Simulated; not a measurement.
**Geometry relaxation, with input and output: GeSiH6O (part 1 of 2)**

System: GeSiH6O.
Method: RKS PBE0-D4/def2-SVP.

The input holds or restrains some coordinates. Figures and captions count atoms from 1; the log counts them from 0 in places.

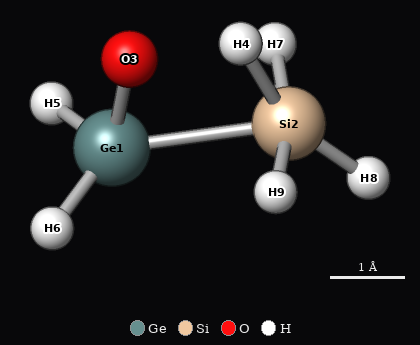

The structure as given in the input (ball-and-stick view, seen at a tilt; atoms are numbered from 1 in the order of the input). Sticks mark near contacts. Bond lengths as drawn: Ge–H 1.52 Å, Ge–O 1.68 Å, Ge–Si 2.44 Å and H–Si 1.47 to 1.63 Å.

The input:
```yaml
crystal:
  periodic: [false, false, false]
  atoms:
    - {symbol: Ge, position_ang: [-0.855700, 0.707700, -0.599500]}
    - {symbol: Si, position_ang: [0.951000, -0.732500, 0.189400]}
    - {symbol: O, position_ang: [-0.952200, 0.591100, 1.068900]}
    - {symbol: H, position_ang: [0.181700, -0.313600, 1.567900]}
    - {symbol: H, position_ang: [-0.702500, 2.176400, -0.938900]}
    - {symbol: H, position_ang: [-2.172100, 0.210800, -1.161400]}
    - {symbol: H, position_ang: [1.659200, 0.544300, 0.397300]}
    - {symbol: H, position_ang: [1.972600, -1.400500, -0.656700]}
    - {symbol: H, position_ang: [-0.082000, -1.783700, 0.133000]}
basis:
  gaussian: {orbitals: def2-SVP}
hamiltonian: {xc: pbe0, dispersion: d4}
relax: {f_tol: 0.04, max_steps: 150, escape_saddle: false, constraints: [{distance: [1, 3]}, {distance: [0, 1]}, {distance: [2, 3]}]}
```

Machine: 4 threads of Arm Neoverse V1, 23 GiB of memory available, shared host.

Launched with:
```bash
dft run in.yaml --threads 4 --pin off --events-out ev --progress --plain --max-ram 9574MiB
```

What the program printed:
```
Functional definition: PBE0
  name "PBE0"
  cite "Adamo & Barone, J. Chem. Phys. 110, 6158 (1999) doi:10.1063/1.478522"
  cite "Perdew, Burke & Ernzerhof, Phys. Rev. Lett. 77, 3865 (1996) doi:10.1103/PhysRevLett.77.3865"
  parent pbe
  parameter a = 0.25
  parameter kappa = 0.804
  parameter beta = 0.06672455060314922
  exchange = (1 - a)*pbe_x(kappa = kappa, mu = beta*pi^2/3) + a*exact_x
  correlation = pbe_c(beta = beta)
980 factors; integrals over basis functions are off by at most 3.3e-4 eV
mean field evaluation 1: about -66506.5274 eV, gradient 5.3e1 eV
mean field evaluation 2: about -66405.1908 eV, gradient 1.7e2 eV
mean field evaluation 4: about -66511.8133 eV, gradient 1.2e1 eV
mean field evaluation 8: about -66512.0780 eV, gradient 1.3e-1 eV
mean field evaluation 16: about -66512.0787 eV, gradient 6.1e-5 eV
mean field -66512.07865762 eV, -2444.2738071615 hartree, gradient 6.1e-5 eV, S^2 0.000000; 0 other end points of the search recorded, 0 dependent functions left out
the calculation of the forces begins
reference -66512.07868379 eV, -2444.2738081230 hartree; 30, 30 occupied and 64, 64 virtual orbitals, 980 factors
relax step   1: F+E_penalty+E_count = -66512.22588721 eV  Δ(F+E_penalty+E_count) = +0.000e0 eV  max|allowed force component| = 3.144e0 eV/Å  Δτ_max = 0.0000 Å  (26 SCF iters, accepted)
  distance Si 1 - H 3 held at 1.633267 Å   reaction = -1.0813e0 eV/Å
  distance Ge 0 - Si 1 held at 2.441455 Å   reaction = -5.3319e-1 eV/Å
  distance O 2 - H 3 held at 1.534018 Å   reaction = +2.3279e0 eV/Å
these checks for a lower state are left out or cut short: starts, cluster_reference, orbital_swaps, neighbouring_geometries, increment
980 factors; integrals over basis functions are off by at most 3.4e-4 eV
mean field -66512.51230863 eV, -2444.2897435420 hartree, gradient 1.1e-5 eV, S^2 0.000000; 0 other end points of the search recorded, 0 dependent functions left out
[... from here on the field's lines of each further geometry are left out, up to the last ...]
relax step   2: F+E_penalty+E_count = -66512.65970632 eV  Δ(F+E_penalty+E_count) = -4.338e-1 eV  max|allowed force component| = 6.101e-1 eV/Å  Δτ_max = 0.1523 Å  (31 SCF iters, accepted)
relax step   3: F+E_penalty+E_count = -66512.71433674 eV  Δ(F+E_penalty+E_count) = -5.463e-2 eV  max|allowed force component| = 2.095e-1 eV/Å  Δτ_max = 0.0521 Å  (31 SCF iters, accepted)
relax step   4: F+E_penalty+E_count = -66512.84961049 eV  Δ(F+E_penalty+E_count) = -1.353e-1 eV  max|allowed force component| = 6.154e-1 eV/Å  Δτ_max = 0.1952 Å  (32 SCF iters, accepted)
relax step   5: F+E_penalty+E_count = -66513.09520947 eV  Δ(F+E_penalty+E_count) = -2.456e-1 eV  max|allowed force component| = 7.287e-1 eV/Å  Δτ_max = 0.1986 Å  (31 SCF iters, accepted)
relax step   6: F+E_penalty+E_count = -66513.27309522 eV  Δ(F+E_penalty+E_count) = -1.779e-1 eV  max|allowed force component| = 5.055e-1 eV/Å  Δτ_max = 0.1950 Å  (29 SCF iters, accepted)
relax step   7: F+E_penalty+E_count = -66513.30940475 eV  Δ(F+E_penalty+E_count) = -3.631e-2 eV  max|allowed force component| = 2.722e-1 eV/Å  Δτ_max = 0.0964 Å  (28 SCF iters, accepted)
relax step   8: F+E_penalty+E_count = -66513.32015760 eV  Δ(F+E_penalty+E_count) = -1.075e-2 eV  max|allowed force component| = 9.017e-2 eV/Å  Δτ_max = 0.0209 Å  (30 SCF iters, accepted)
relax step   9: F+E_penalty+E_count = -66513.32163373 eV  Δ(F+E_penalty+E_count) = -1.476e-3 eV  max|allowed force component| = 2.486e-2 eV/Å  Δτ_max = 0.0117 Å  (29 SCF iters, accepted)
relax step  10: F+E_penalty+E_count = -66513.32280104 eV  Δ(F+E_penalty+E_count) = -1.167e-3 eV  max|allowed force component| = 7.113e-2 eV/Å  Δτ_max = 0.0129 Å  (28 SCF iters, accepted)
relax step  11: F+E_penalty+E_count = -66513.33210947 eV  Δ(F+E_penalty+E_count) = -9.308e-3 eV  max|allowed force component| = 1.827e-1 eV/Å  Δτ_max = 0.0413 Å  (28 SCF iters, accepted)
relax step  12: F+E_penalty+E_count = -66513.38103920 eV  Δ(F+E_penalty+E_count) = -4.893e-2 eV  max|allowed force component| = 4.137e-1 eV/Å  Δτ_max = 0.0832 Å  (28 SCF iters, accepted)
relax step  13: F+E_penalty+E_count = -66513.52989289 eV  Δ(F+E_penalty+E_count) = -1.489e-1 eV  max|allowed force component| = 7.861e-1 eV/Å  Δτ_max = 0.1995 Å  (28 SCF iters, accepted)
relax step  14: F+E_penalty+E_count = -66513.63922453 eV  Δ(F+E_penalty+E_count) = -1.093e-1 eV  max|allowed force component| = 1.072e0 eV/Å  Δτ_max = 0.1955 Å  (29 SCF iters, accepted)
relax step  15: F+E_penalty+E_count = -66513.70603498 eV  Δ(F+E_penalty+E_count) = -6.681e-2 eV  max|allowed force component| = 3.850e-1 eV/Å  Δτ_max = 0.2000 Å  (30 SCF iters, accepted)
relax step  16: F+E_penalty+E_count = -66513.71296973 eV  Δ(F+E_penalty+E_count) = -6.935e-3 eV  max|allowed force component| = 3.096e-1 eV/Å  Δτ_max = 0.1031 Å  (28 SCF iters, accepted)
relax step  17: F+E_penalty+E_count = -66513.72516592 eV  Δ(F+E_penalty+E_count) = -1.220e-2 eV  max|allowed force component| = 1.018e-1 eV/Å  Δτ_max = 0.0615 Å  (29 SCF iters, accepted)
relax step  18: F+E_penalty+E_count = -66513.72757948 eV  Δ(F+E_penalty+E_count) = -2.414e-3 eV  max|allowed force component| = 9.620e-2 eV/Å  Δτ_max = 0.0418 Å  (28 SCF iters, accepted)
relax step  19: F+E_penalty+E_count = -66513.72820090 eV  Δ(F+E_penalty+E_count) = -6.214e-4 eV  max|allowed force component| = 1.314e-1 eV/Å  Δτ_max = 0.0226 Å  (30 SCF iters, accepted)
the calculation of the forces begins
reference -66513.58357977 eV, -2444.3291120304 hartree; 30, 30 occupied and 64, 64 virtual orbitals, 982 factors
relax step  20: F+E_penalty+E_count = -66513.72884241 eV  Δ(F+E_penalty+E_count) = -6.415e-4 eV  max|allowed force component| = 1.185e-2 eV/Å  Δτ_max = 0.0092 Å  (24 SCF iters, accepted)
  distance Si 1 - H 3 held at 1.633267 Å   reaction = -2.3892e0 eV/Å
  distance Ge 0 - Si 1 held at 2.441455 Å   reaction = +5.5925e-1 eV/Å
  distance O 2 - H 3 held at 1.534018 Å   reaction = +1.9682e0 eV/Å
982 factors; integrals over basis functions are off by at most 4.7e-4 eV
mean field evaluation 160: about -66513.5836 eV, gradient 1.0e-2 eV
```

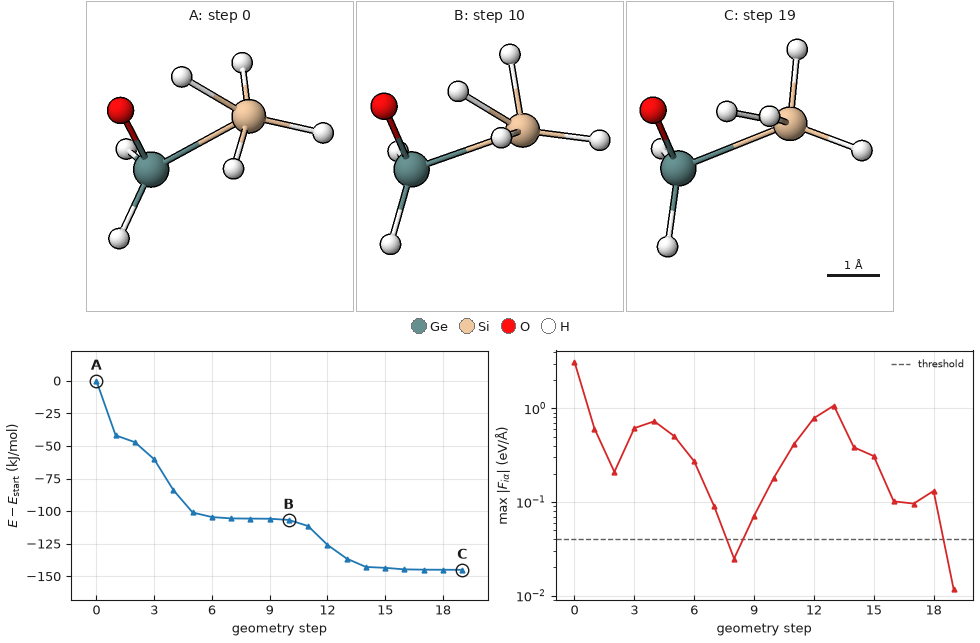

Frames of the restrained relaxation (ball-and-stick view, seen at a tilt) above the curves, on which the letters mark them (the first geometry is step 0 here and step 1 in the log).

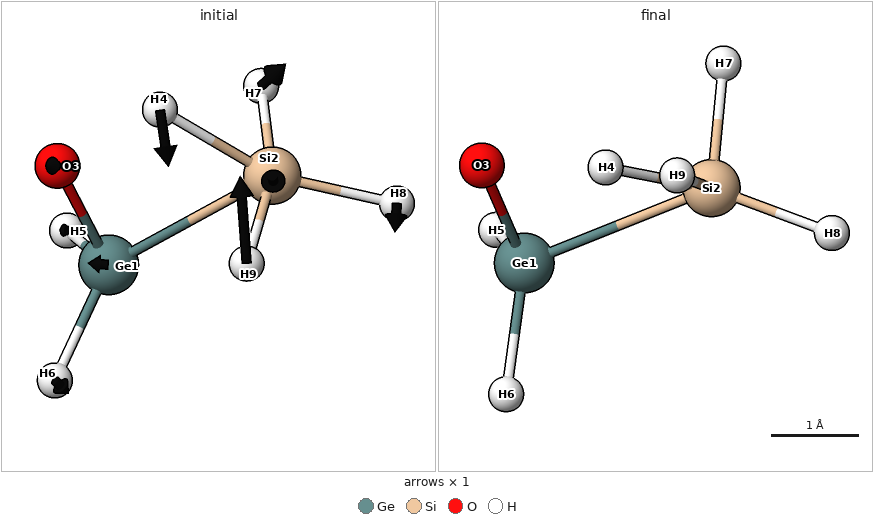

Before (left) and after (right) the restrained relaxation, at one scale (ball-and-stick view, seen at a tilt). The black arrows give the displacements, at true length. The largest move after the best rigid fit is that of H9, 1.02 Å. Largest moves by element: H 1.02 Å, Si 0.43 Å, Ge 0.25 Å, O 0.22 Å. Among the contacts that change: Si2–H9 1.475 → 1.591 Å, Ge1–O3 1.675 → 1.743 Å, Ge1–H5 1.515 → 1.542 Å, Si2–H8 1.485 → 1.506 Å. Among the angles that change: H7–Si2–H9 163.5° → 100.4°, H4–Si2–H9 83.4° → 34.4°, H4–Si2–H8 157.0° → 128.0°. After 19 geometry steps the energy has fallen by 145.0 kJ/mol. The largest force component goes from 3.1 to 0.012 eV/Å. (Atoms are counted from 1 in the order of the input.)

```
mean field -66513.58355329 eV, -2444.3291110572 hartree, gradient 2.1e-5 eV, S^2 0.000000; 1 other end points of the search recorded, 0 dependent functions left out
the calculation of the forces begins
reference -66513.58357977 eV, -2444.3291120304 hartree; 30, 30 occupied and 64, 64 virtual orbitals, 982 factors
Total energy: -66513.72886890 eV, -2444.3344513072 hartree
Atom 0 at    -1.028114     0.837374    -0.519837 Å, force     0.462811    -0.302436     0.075590 eV/Å
Atom 1 at     0.990465    -0.481844    -0.138120 Å, force     1.182738     0.513186    -1.806117 eV/Å
Atom 2 at    -1.134033     0.528373     1.192769 Å, force     1.283105    -1.482220    -0.194441 eV/Å
Atom 3 at    -0.134606    -0.624947     1.037166 Å, force    -2.926655     1.268895     1.921132 eV/Å
Atom 4 at    -0.724333     2.285316    -0.953712 Å, force     0.002470     0.000687     0.000960 eV/Å
Atom 5 at    -2.060653     0.177095    -1.460355 Å, force     0.001330    -0.001281     0.002941 eV/Å
Atom 6 at     1.958591     0.294033     0.688862 Å, force    -0.001572     0.000868     0.001095 eV/Å
Atom 7 at     1.767115    -1.579018    -0.817874 Å, force    -0.004305     0.001939    -0.000691 eV/Å
Atom 8 at     0.365567    -1.436380     0.971102 Å, force     0.000078     0.000363    -0.000470 eV/Å
Dipole moment:     0.392728    -0.280241    -0.417518 e Å
```

Trajectory as extended XYZ (Å, eV, eV/Å), 20 frames, from step=1 to step=20:
```
9
Properties=species:S:1:pos:R:3:forces:R:3 step=1 energy=-66512.22589
Ge   -0.8557    0.7077   -0.5995   -0.3246   0.4755  -2.0447
Si    0.9510   -0.7325    0.1894    0.6462  -0.3008  -1.6248
O    -0.9522    0.5911    1.0689    1.2833  -1.4017   3.9013
H     0.1817   -0.3136    1.5679   -1.5757   1.1768   0.0123
H    -0.7025    2.1764   -0.9389    0.4576   0.3674  -0.3953
H    -2.1721    0.2108   -1.1614   -0.1759  -0.4789  -0.4915
H     1.6592    0.5443    0.3973   -0.1366   0.6255   0.3140
H     1.9726   -1.4005   -0.6567    0.4926  -0.3795   0.0950
H    -0.0820   -1.7837    0.1330   -0.6669  -0.0844   0.2336
9
Properties=species:S:1:pos:R:3:forces:R:3 step=2 energy=-66512.65971
Ge   -0.9363    0.7589   -0.5189   -0.4415   0.4001  -0.6184
Si    0.9268   -0.7017    0.0777    1.0209  -0.6481  -1.0228
O    -0.9312    0.5609    1.1958    1.0639  -0.9008   0.9270
H     0.2506   -0.3603    1.5247   -1.3984   1.0203   0.2255
H    -0.5560    2.2052   -0.9630   -0.1695  -0.4340  -0.0169
H    -2.1545    0.0671   -1.2051    0.3656   0.2820   0.0640
H     1.5402    0.6361    0.3723   -0.1269  -0.0311   0.0972
H     2.0611   -1.4741   -0.5917   -0.2969   0.1961   0.2305
H    -0.2008   -1.6920    0.1083   -0.0172   0.1155   0.1139
9
Properties=species:S:1:pos:R:3:forces:R:3 step=3 energy=-66512.71434
Ge   -0.9408    0.7597   -0.4968   -0.2502   0.2199  -0.2903
Si    0.9372   -0.7052    0.0399    0.7326  -0.4319  -1.0233
O    -0.9278    0.5544    1.2306    1.1988  -0.9413   0.3941
H     0.2684   -0.3699    1.4917   -1.6286   1.1648   0.4687
H    -0.5855    2.1753   -0.9937   -0.0252  -0.1047   0.0507
H    -2.1314    0.1079   -1.2278    0.0869   0.0453   0.0677
H     1.5160    0.6323    0.4016   -0.0464  -0.1267   0.1172
H     2.0712   -1.4823   -0.5857   -0.1627   0.1130   0.0765
H    -0.2073   -1.6721    0.1403    0.0947   0.0617   0.1386
9
Properties=species:S:1:pos:R:3:forces:R:3 step=4 energy=-66512.84961
Ge   -0.9667    0.7804   -0.5085    0.5426  -0.3889  -0.1522
Si    0.9306   -0.6891   -0.0592    0.0717   0.1386  -1.6979
O    -0.9379    0.5617    1.2329    1.7067  -1.3201   0.3846
H     0.2740   -0.3637    1.4004   -2.6236   1.8402   1.0726
H    -0.6319    2.1676   -1.0406    0.0590   0.2779   0.0741
H    -2.1324    0.1609   -1.2680   -0.2549  -0.1423   0.0268
H     1.5510    0.5544    0.5768   -0.1492  -0.6154   0.1311
H     2.0551   -1.4626   -0.6541    0.1192  -0.0809  -0.0728
H    -0.1419   -1.7096    0.3204    0.5286   0.2909   0.2337
```

Cost: the PBE0-D4/def2-SVP run behind this (9 atoms in its input) needed 29 s of wall time on 4 threads of Arm Neoverse V1. The machine was shared, so the time is rough. The program was a development build.
